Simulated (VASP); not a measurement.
# TiSi₂: density of states

TiSi₂ (space group Fddd, No. 70), a = 4.800 Å, b = 8.253 Å and c = 8.574 Å. Computed with PBE in VASP (a plane-wave cutoff of 450 eV and 13 × 13 × 13 k-points). The cell was relaxed with PBE. Zero is the Fermi level.

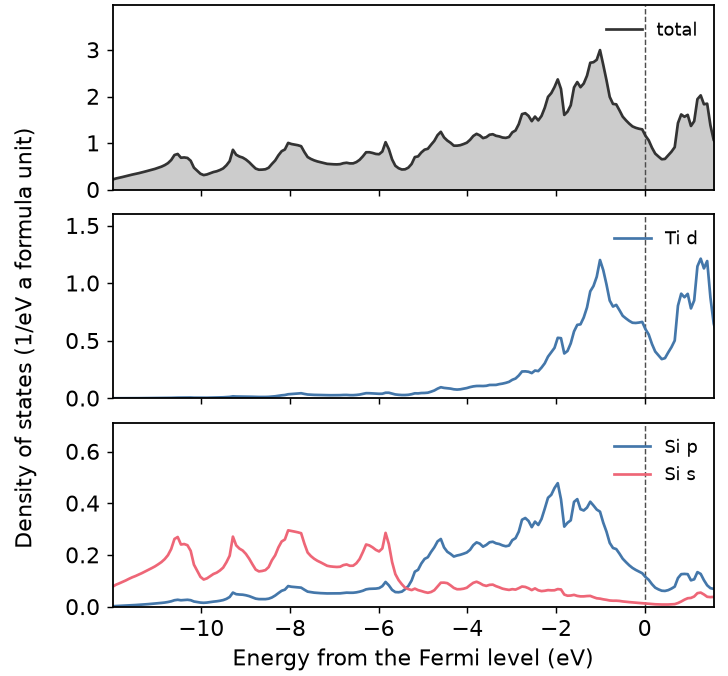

The density of states at the Fermi level is 1.2 per eV and formula unit. Free of electron–phonon enhancement, the electronic heat capacity that goes with it has γ = 2.8 mJ/(mol K²). What lies between the atoms' spheres is in the total alone.

Run time: 3.8 min on 2 MPI ranks of Intel Xeon 6975P-C (Granite Rapids), shared host (VASP, SCF and DOS, PBE, TiSi2, 6 atoms, k-mesh 13×13×13, cutoff 450 eV).
